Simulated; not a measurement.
# YIn3: LAPW beside PAW, part 2 of 2

Does the method matter for YIn3? The same cell, functional and mesh are run with all-electron LAPW, PAW on the default files and datasets made for this crystal.

DFT PBE; a database cell (COD). «Crystal datasets» are all-electron PAW datasets made for this crystal.

### Step 4. Datasets made for this crystal

input.yaml reads:

```yaml
crystal:
  lattice:
    - [4.6, 0.0, 0.0]
    - [0.0, 4.6, 0.0]
    - [0.0, 0.0, 4.6]
  atoms:
    - { symbol: "Y", position: [0.0, 0.0, 0.0] }
    - { symbol: In, position: [0.0, 0.5, 0.5] }
    - { symbol: In, position: [0.5, 0.0, 0.5] }
    - { symbol: In, position: [0.5, 0.5, 0.0] }
kpoints:
  mp_grid: { grid: [9, 9, 9] }
  band_path:
    path:
      - [0.0, 0.0, 0.0]
      - [0.0, 0.5, 0.0]
      - [0.5, 0.5, 0.0]
      - [0.0, 0.0, 0.0]
      - [0.5, 0.5, 0.5]
      - [0.0, 0.5, 0.0]
      - [0.5, 0.5, 0.5]
      - [0.5, 0.5, 0.0]
    npoints: 8
scf:
  occupations: { method: fermi_dirac, width: 0.03 }
hamiltonian:
  xc: pbe
  pseudopotentials: { kind: all_electron, datasets: crystal }
output:
  forces: true
  stress: true
  eigenvalues: true
  efg: { contact_densities: true }
```

The log of the run:

```text
hamiltonian.pseudopotentials.datasets: crystal makes datasets for this crystal and solves the spheres of its atoms anew in each pass: cutoff 260.0 eV, the density's 1040.0 eV; for an error of 0.50 meV an atom under PBE, 2.0 meV for the cell; an energy difference from a run of another recipe may be off by several times the error for the cell, under r2SCAN by more, where some 0.1 meV an atom stays at smaller errors; Y in spheres of 1.376 Å, 11 of its electrons in bands; In in spheres of 1.376 Å, 13 of its electrons in bands
Y, In: output.efg is read without spin–orbit coupling, which moves field gradients at and beside such atoms by some per cent and up to a factor of two; PAW files take it under magnetization.noncollinear and magnetization.spin_orbit
Engine: dft
Pseudopotentials: kind: all_electron
Pseudopotential: Y, paw, valence charge 11, recommended cutoff 260 eV (normal), Koelling and Harmon's equation, gaussian nucleus
Pseudopotential: In, paw, valence charge 13, recommended cutoff 260 eV (normal), Koelling and Harmon's equation, gaussian nucleus
Functional definition: PBE
  parameter kappa = 0.804
  parameter beta = 0.06672455060314922
  exchange = pbe_x(kappa = kappa, mu = beta*pi^2/3)
  correlation = pbe_c(beta = beta)
Crystal: 4 atoms, lattice volume = 97.336 Å³
Basis set: ecut = 260 eV, 925 PW (Γ), exchange–correlation on 50×50×50 points (8 copies of the dense FFT grid, shifted against one another)
Bands: 30, of which v1, the nominal top of the filled ones, is band 25 counted from 1 (24 counted from 0)
Symmetry: 48 space group operations
Space group: Pm-3m (ITA 221), of the structure as read, at distance tolerance 4.6e-5 Å
k-points: 35 of 729
Non-local potential: Y, projectors of the file, l = 0: 2, l = 1: 2, l = 2: 1
Non-local potential: In, projectors of the file, l = 0: 1, l = 1: 1, l = 2: 2
PAW form: soft (Blöchl's): semilocal exchange-correlation on the pseudo side does not see the compensation charge
PAW one-centre angular grid: Y, 590 points (default); XC on its mesh's 1893 points in the sphere
PAW one-centre angular grid: In, 590 points (default); XC on its mesh's 1869 points in the sphere
Initial density: superposition of atomic densities (neutral atoms: chi_scale 0, normalization atom)
Initial wavefunctions: pseudopotential atomic-orbital guess
Functional: x = pbe(κ = 0.804, μ = 0.2195149727645171), c = pbe(β = 0.06672455060314922)
iter 1 solved again at ethr=1.63e-3 eV; its pass at ethr=1.00e-1 eV (dr2=8.14e-1 eV) is discarded
SCF iter   1: F=—  HF=-572259.244580 eV  |F-HF|=—  |Δ(HF+E_count)|=         —  Δρ=2.29e-2  dr2=8.46e-1  ethr=1.63e-3  ⟨swp⟩=3.2  Hψ=5178  notcnv=0
preconditioner: auto → Resta (q_TF=auto, 2.442 Å⁻¹)  ε∞=4.3  [insulator: Δε(μ)=0.068 eV  Ē_g=14.336 eV  σ=0.030 eV  W_gap=0.51  n_scr=26 (ndim 8)  ℏωp=26.1 eV  f_vac=0.000  D(μ)=1.58/eV (n_scr^D=6)  ε∞_Penn≈4.3]
SCF iter   2: F=—  HF=-572259.018447 eV  |F-HF|=—  |Δ(HF+E_count)|=   2.26e-1  Δρ=1.28e-2  dr2=2.44e-1  ethr=1.63e-3  ⟨swp⟩=2.5  Hψ=2117  notcnv=0  defer=4
iter 3 solved again at ethr=2.04e-5 eV; its pass at ethr=4.87e-4 eV (dr2=1.02e-2 eV) is discarded
SCF iter   3: F=—  HF=-572258.951775 eV  |F-HF|=—  |Δ(HF+E_count)|=   6.67e-2  Δρ=2.80e-3  dr2=1.00e-2  ethr=2.04e-5  ⟨swp⟩=3.1  Hψ=4751  notcnv=0  defer=9
SCF iter   4: F=—  HF=-572258.950359 eV  |F-HF|=—  |Δ(HF+E_count)|=   1.42e-3  Δρ=1.18e-3  dr2=1.06e-3  ethr=2.00e-5  ⟨swp⟩=3.4  Hψ=2587  notcnv=0  defer=3
SCF iter   5: F=—  HF=-572258.951466 eV  |F-HF|=—  |Δ(HF+E_count)|=   1.11e-3  Δρ=3.21e-4  dr2=9.78e-5  ethr=2.12e-6  ⟨swp⟩=3.5  Hψ=2508  notcnv=0
SCF iter   6: F=—  HF=-572258.951481 eV  |F-HF|=—  |Δ(HF+E_count)|=   1.55e-5  Δρ=1.10e-4  dr2=1.19e-5  ethr=1.96e-7  ⟨swp⟩=3.3  Hψ=2703  notcnv=0  defer=2
SCF iter   7: F=—  HF=-572258.951476 eV  |F-HF|=—  |Δ(HF+E_count)|=   5.17e-6  Δρ=1.99e-5  dr2=4.94e-7  ethr=2.39e-8  ⟨swp⟩=3.3  Hψ=2702  notcnv=0
SCF iter   8: F=-572258.951476 eV  HF=-572258.951476 eV  |F-HF|=1.16e-8  |Δ(HF+E_count)|=   5.34e-7  Δρ=6.24e-6  dr2=5.41e-8  ethr=9.87e-10  ⟨swp⟩=3.7  Hψ=2793  notcnv=0
SCF 1 converged in 8 iterations: F = -572258.951475 eV  dr2 = 5.41e-8
  Residual-converged pass: ⟨swp⟩=4.3  Hψ=2027  notcnv=0  max |occ|·‖R‖ = 6.5e-6 eV (tolerance 6.7e-6 eV)  dr2=5.69e-8  dr2_onsite=4.15e-8  max |Δocc| = 7.6e-9
NSCF: frozen V_eff on 57 k-points
SCF converged after 8 iterations
Free energy (F): -572258.951475 eV
Harris-Foulkes:  -572258.951475 eV  (|F-HF|=1.16e-8)
Internal energy: -572258.948890 eV  (E = F + TS)
E sigma→0 (E₀):  -572258.950183 eV
Entropy (-TS):   -0.002585 eV (-0.646 meV/atom)
Past the cutoff: the bands carry plane waves up to 1.75 times it, of which those up to 1.5 times it add -0.000252 eV an atom, each by itself; the spheres take 0.000367 eV an atom off the energy for waves past 1.75 times it
By the cutoff:   a pressure is off by up to 0.007 GPa (1.2 times the spheres' own share and the shells' term, over an atom's volume, and 0.004 GPa: a bound that held against runs at twice the plane waves)
Past the cutoffs: a stress includes 0.0006 GPa for waves and charges beyond them, in addition to the slope of what the spheres take
In the spheres:  the bands' charges fall short by 2.1e-6 e at most (sound up to 1e-3)
Fermi energy:    14.989461 eV
--- Per-component energies (eV) ---
  The terms above E_closure are by the made datasets' own strengths, without shells solved beside the bands.
--- Forces (eV/Å), atoms counted from 1 ---
  atom   1  Y     -0.00000000    -0.00000000    -0.00000000
  atom   2  In     0.00000000     0.00000000     0.00000000
  atom   3  In     0.00000000    -0.00000000     0.00000000
  atom   4  In    -0.00000000    -0.00000000     0.00000000
  max |Σ_I F_I| component: 1.22e-29 eV/Å
--- Stress (GPa, compression-positive) ---
        2.004821       0.000000       0.000000
        0.000000       2.004821       0.000000
       -0.000000       0.000000       2.004821
  P = ⅓ Tr σ = 2.0048 GPa (20.048 kbar)
--- PAW observables at the nuclei: V_zz in 10²¹ V/m², potentials from the cell's mean, atoms counted from 1 ---
  atom   1  Y  V_zz =    +0.000000   η = 0.0000   by run symmetry: forbidden
            electrostatic potential = -5718.285604 V   contact ρ = 443955.610962 e/Å³
  atom   2  In V_zz =   +11.547232   η = 0.0000   by run symmetry: allowed
            electrostatic potential = -7941.806298 V   contact ρ = 1132986.587642 e/Å³
  atom   3  In V_zz =   +11.547232   η = 0.0000   by run symmetry: allowed
            electrostatic potential = -7941.806299 V   contact ρ = 1132986.587648 e/Å³
  atom   4  In V_zz =   +11.547232   η = 0.0000   by run symmetry: allowed
            electrostatic potential = -7941.806299 V   contact ρ = 1132986.587651 e/Å³
--- Band table (eV; the first three rows and the last of 35) ---
  k-point 0: bands = ["-27.7705", "-7.8079", "-7.8079", "-7.8079", "0.1506", "0.1543", "0.1543", "0.1543", "0.3438", "0.3438", "0.4952", "0.4952", "0.4952", "0.5913", "0.5913", "0.7458", "0.7734", "0.7734", "0.7734", "5.6393", "12.1298", "12.1298", "13.3879", "13.3879", "13.3879", "17.0224", "17.0224"]
  k-point 1: bands = ["-27.7704", "-7.8126", "-7.8082", "-7.8082", "0.1581", "0.1638", "0.1707", "0.1707", "0.3480", "0.3556", "0.4915", "0.4974", "0.4974", "0.5819", "0.5916", "0.7367", "0.7535", "0.7535", "0.7734", "5.7393", "11.4125", "12.2066", "13.4126", "13.4126", "13.9541", "16.8140", "16.8140"]
  k-point 2: bands = ["-27.7701", "-7.8244", "-7.8090", "-7.8090", "0.1681", "0.2005", "0.2180", "0.2180", "0.3588", "0.3885", "0.4816", "0.5026", "0.5026", "0.5544", "0.5922", "0.6975", "0.6975", "0.7111", "0.7735", "6.0363", "10.2799", "12.4386", "13.4661", "13.4661", "14.7489", "16.1683", "16.5167"]
  k-point 34: bands = ["-27.7682", "-7.8322", "-7.8314", "-7.8314", "0.2734", "0.2815", "0.2868", "0.2868", "0.3540", "0.3540", "0.3655", "0.5150", "0.5272", "0.5272", "0.5492", "0.5492", "0.7279", "0.7279", "0.7411", "9.5738", "10.0365", "10.0365", "11.6194", "12.6169", "12.6516", "12.6516", "17.1377"]
```

Run time: 22 s. Hardware: 1 thread, shared host.

Read from it: pressure 2.00 GPa; no gap; Vzz Y1 0 (by symmetry or below 0.004), In2 11.55 (η = 0.00) (10²¹ V/m²).

```tsv
atom	contact density (e/Å³)
Y1	443955.6
In2	1132987
```

### Step 5. Comparison

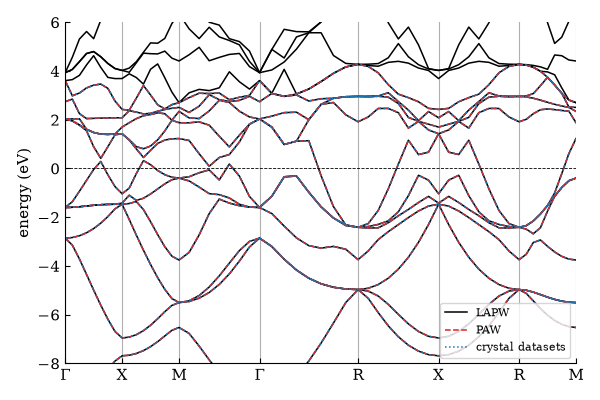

Bands of 3 runs (LAPW; PAW; crystal datasets) drawn together, counted from each run's Fermi level.

```
          method  pressure (GPa)  Vzz In2 (10²¹ V/m²)  SCF cycles, all passes
            LAPW            2.01                    –                       9
             PAW            2.00                11.53                       6
crystal datasets            2.00                11.55                       8
```

### Step 6. Results

The summary covers parts 1 to 2.

| quantity | value |
| --- | --- |
| pressure | LAPW 2.01, PAW 2.00, crystal datasets 2.00 GPa |
| gap (LAPW) | none |
| Bader charges (PAW) | Y1 +1.34, In2 -0.45 e |

The pressure of 2.0 GPa pushes the cell to expand, with the atoms held in place. Bands cross the Fermi level: the crystal is a metal at this level. Within 0.3 eV of the Fermi level the largest projected share is In 5p (46 %). The projection holds only the free atom's occupied shells (Y 5s, Y 4d, In 5s, In 5p in this range). The field gradient at In2, the largest by crystal datasets, is 11.53 by PAW and 11.55 by crystal datasets (10²¹ V/m²), within 5 %. Spin–orbit coupling is left out, which moves gradients at and beside heavy atoms by some per cent and at worst by a factor of two. In pressure, PAW differs from LAPW by less than 0.01 GPa. The price, with the outputs that each input asks for: 54 s for LAPW against 20 s for PAW, about 2.7 to one.
